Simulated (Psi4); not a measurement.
# S2O (Disulfur monoxide) at r2SCAN/def2-TZVP

Aim: the energy change on altering one bond length of S2O (Disulfur monoxide) at r2SCAN/def2-TZVP, from 2 runs. 

The results are computed with Psi4 1.11.

**What was measured.**

NIST CCCBDB quotes, for the gas: dipole moment 1.47 D.

How close the calculation comes is told below.

### 1 The system as given

The species is S2O (3 atoms), meant as a singlet with charge 0. As SMILES, `O=S=S`. Geometry: relaxed at PBE0-D4/def2-TZVP.

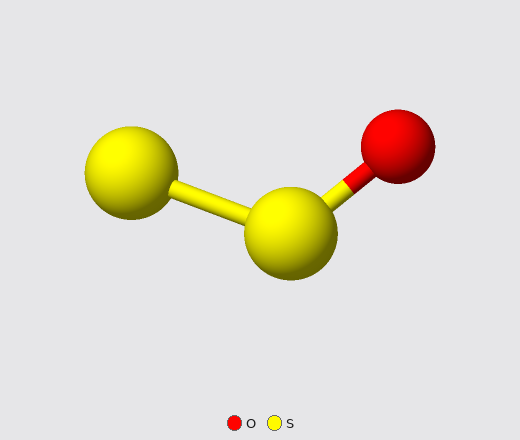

The structure, seen from a chosen angle (oxygen red, sulfur yellow).

### 2 Energy and forces at r2SCAN/def2-TZVP

Input file os2.xyz:

```xyz
3
OS2
O      0.451630     1.204020     0.493170
S      0.529120    -0.205510     0.148940
S     -0.980740    -0.998510    -0.642110
```

Input file os2_ase.py:

```python
import numpy as np
from ase.calculators.psi4 import Psi4
from ase.io import read

atoms = read('os2.xyz')
calc = Psi4(atoms=atoms, method='r2scan', basis='def2-TZVP', memory='2200MB', num_threads=1, charge=0, multiplicity=1, label='os2')
calc.psi4.set_options({'puream': True, 'e_convergence': 1e-09, 'd_convergence': 1e-08, 'scf_type': 'pk', 'dft_radial_points': 99, 'dft_spherical_points': 590})
atoms.calc = calc

forces = atoms.get_forces()
print(f'energy: {atoms.get_potential_energy():.6f} eV')
print('forces / eV A^-1')
print(np.round(forces, 5))
```

On the command line:

```sh
python os2_ase.py
```

os2.dat:

```text
[...]
  Running in c1 symmetry.
[...]
  Nuclear repulsion =  142.341724241183584
[...]
  Multiplicity = 1
[...]
  Nalpha       = 20
  Nbeta        = 20
[...]
    Number of basis functions: 105
[...]
   @RKS iter   1:  -871.37163629946099    1.64945e-01   7.38217e-03 ADIIS/DIIS
[...]
   @RKS iter  13:  -871.56302879314205   -4.54747e-12   3.18805e-09 DIIS
[...]
    Orbital Energies [Eh]
    ---------------------
    Doubly Occupied:
       1A    -88.682975     2A    -88.568015     3A    -19.000106
       4A     -7.982205     5A     -7.882147     6A     -5.926986
       7A     -5.925634     8A     -5.921071     9A     -5.825993
      10A     -5.825733    11A     -5.818817    12A     -1.056651
      13A     -0.787757    14A     -0.573163    15A     -0.436420
      16A     -0.432000    17A     -0.425728    18A     -0.300798
      19A     -0.283872    20A     -0.262057
[...]
  @RKS Final Energy:  -871.56302879314205
   => Energetics <=
    Nuclear Repulsion Energy =            142.3417242411835844
    One-Electron Energy =               -1485.8957288626306763
    Two-Electron Energy =                 531.9001474677652368
    DFT Exchange-Correlation Energy =     -59.9091716394601193
    Empirical Dispersion Energy =           0.0000000000000000
    VV10 Nonlocal Energy =                  0.0000000000000000
    Total Energy =                       -871.5630287931420526
[...]
 Multipole Moments:
 ------------------------------------------------------------------------------------
     Multipole            Electronic (a.u.)      Nuclear  (a.u.)        Total (a.u.)
 ------------------------------------------------------------------------------------
 L = 1.  Multiply by 2.5417464519 to convert [e a0] to [Debye]
 Dipole X            :          0.1584045           -0.0045502            0.1538544
 Dipole Y            :         -0.5010393           -0.0121305           -0.5131699
 Dipole Z            :         -0.0720394           -0.0049687           -0.0770081
 Magnitude           :                                                    0.5412437
[...]
  -Total Gradient:
     Atom            X                  Y                   Z
    ------   -----------------  -----------------  -----------------
       1        0.000291379702    -0.013282375326    -0.003412523863
       2       -0.006788817058     0.009895936179     0.000015296471
       3        0.006498518572     0.003891890626     0.003531768407
[...]
```

The script printed:

```text
energy: -23716.438021 eV
forces / eV A^-1
[[-0.01498  0.68301  0.17548]
 [ 0.3491  -0.50887 -0.00079]
 [-0.33417 -0.20013 -0.18161]]
```

It took 37 s on 1 thread of Intel Xeon Platinum 8259CL at 2.50GHz (Skylake/Cascade Lake), shared host; peak memory 0.96 GiB.

### 3 The distorted shape: a single-point energy at r2SCAN/def2-TZVP

Input file input.json:

```json
{
 "schema_name": "qcschema_input",
 "schema_version": 1,
 "molecule": {
  "schema_name": "qcschema_molecule",
  "schema_version": 2,
  "symbols": ["O", "S", "S"],
  "geometry": [0.78024335, 3.60702041, 1.25719133, 0.99989189, -0.38835762, 0.28145581, -1.85333, -1.88691043, -1.21341204],
  "molecular_charge": 0,
  "molecular_multiplicity": 1,
  "fix_symmetry": "c1"
 },
 "driver": "energy",
 "model": {
  "method": "r2scan",
  "basis": "def2-TZVP"
 },
 "keywords": {
  "puream": true,
  "e_convergence": 1e-09,
  "d_convergence": 1e-08,
  "scf_type": "pk",
  "dft_radial_points": 99,
  "dft_spherical_points": 590,
  "scf_properties": ["MAYER_INDICES", "QUADRUPOLE", "MULLIKEN_CHARGES"]
 }
}
```

On the command line:

```sh
psi4 --qcschema input.json -n 1 --memory 2200MB
```

stdout:

```text
[...]
  Running in c1 symmetry.
[...]
  Nuclear repulsion =  122.606837795481923
[...]
  Multiplicity = 1
[...]
  Nalpha       = 20
  Nbeta        = 20
[...]
    Number of basis functions: 105
[...]
   @RKS iter   1:  -870.73717562232139    1.93515e-01   1.08629e-02 DIIS/ADIIS
[...]
   @RKS iter  18:  -871.42118659258210   -2.27374e-12   9.60167e-09 DIIS
[...]
    Orbital Energies [Eh]
    ---------------------
    Doubly Occupied:
       1A    -88.681210     2A    -88.620104     3A    -18.987878
       4A     -7.982692     5A     -7.931391     6A     -5.926185
       7A     -5.925261     8A     -5.923360     9A     -5.875383
      10A     -5.874137    11A     -5.869345    12A     -0.859351
      13A     -0.821760    14A     -0.614063    15A     -0.414526
      16A     -0.384977    17A     -0.384246    18A     -0.275020
      19A     -0.263012    20A     -0.240872
[...]
  @RKS Final Energy:  -871.42118659258210
   => Energetics <=
    Nuclear Repulsion Energy =            122.6068377954819226
    One-Electron Energy =               -1446.4403625961074340
    Two-Electron Energy =                 512.0421020031101307
    DFT Exchange-Correlation Energy =     -59.6297637950666797
    Empirical Dispersion Energy =           0.0000000000000000
    VV10 Nonlocal Energy =                  0.0000000000000000
    Total Energy =                       -871.4211865925821030
[...]
 Multipole Moments:
 ------------------------------------------------------------------------------------
     Multipole            Electronic (a.u.)      Nuclear  (a.u.)        Total (a.u.)
 ------------------------------------------------------------------------------------
 L = 1.  Multiply by 2.5417464519 to convert [e a0] to [Debye]
 Dipole X            :         -0.3191018           -0.0062024           -0.3253042
 Dipole Y            :         -1.4483669           -0.0173736           -1.4657405
 Dipole Z            :         -0.0000000            0.0000000           -0.0000000
 Magnitude           :                                                    1.5014053
 L = 2.  Multiply by 1.3450342976 to convert [e a0^2] to [Debye ang]
 Quadrupole XX       :       -123.2404330          101.3908588          -21.8495742
 Quadrupole XY       :        -95.0192168           94.1080718           -0.9111450
[...]
  Mulliken Charges: (a.u.)
   Center  Symbol    Alpha    Beta     Spin     Total
       1     O     4.18168  4.18168  0.00000 -0.36336
       2     S     7.84333  7.84333  0.00000  0.31334
       3     S     7.97499  7.97499  0.00000  0.05003
   Total alpha = 20.00000, Total beta = 20.00000, Total charge =  0.00000
  Mayer Bond Indices:
[...]
```

The result, in JSON:

```text
{
 "driver": "energy",
 "model": {
  "method": "r2scan",
  "basis": "def2-TZVP"
 },
 "success": true,
 "return_result": -871.4211865925821,
 "properties": {
  "calcinfo_nbasis": 105,
  "calcinfo_nmo": 105,
  "calcinfo_nalpha": 20,
  "calcinfo_nbeta": 20,
  "calcinfo_natom": 3,
  "nuclear_repulsion_energy": 122.60683779548192,
  "return_energy": -871.4211865925821,
  "scf_one_electron_energy": -1446.4403625961074,
  "scf_two_electron_energy": 512.0421020031101,
  "scf_xc_energy": -59.62976379506668,
  "scf_dipole_moment": [-0.32530424775174893, -1.4657404829088376, -1.2195470782823662e-14],
  "scf_total_energy": -871.4211865925821,
  "scf_iterations": 18
 }
}
```

Wall time 38 s (1 thread of Intel Xeon Platinum 8259CL at 2.50GHz (Skylake/Cascade Lake), shared host); peak memory 0.93 GiB.

### 4 Outcome

At r2SCAN/def2-TZVP:

| quantity | value |
| --- | --- |
| first shape: total energy | -871.56303 Eh |
| first shape: dipole moment | 1.38 D |
| first shape: HOMO energy | -7.13 eV |
| first shape: LUMO energy | -4.70 eV |
| first shape: HOMO–LUMO gap | 2.43 eV |
| first shape: largest force on an atom | 0.705 eV/Å |
| distorted shape: total energy | -871.42119 Eh |
| distorted shape: dipole moment | 3.82 D |
| distorted shape: HOMO energy | -6.55 eV |
| distorted shape: LUMO energy | -6.04 eV |
| distorted shape: HOMO–LUMO gap | 0.51 eV |
| energy change with the O1–S2 bond stretched from 1.453 to 2.180 Å | 3.860 eV |

What this shows: With the O1–S2 bond stretched from 1.453 to 2.180 Å the energy rises by 3.86 eV (89 kcal/mol). The first shape isn't relaxed at this level, so the change isn't measured from a minimum. A restricted reference can't describe the breaking bond well at this length. The largest force (first shape) is 0.71 eV/Å: the shape isn't a stationary point for this species at this level. The measured dipole moment is 1.47 D (NIST CCCBDB); the computed value is 0.09 D (6 %) too low. Mulliken charges (distorted shape) run from -0.36 on O1 to +0.31 on S2.
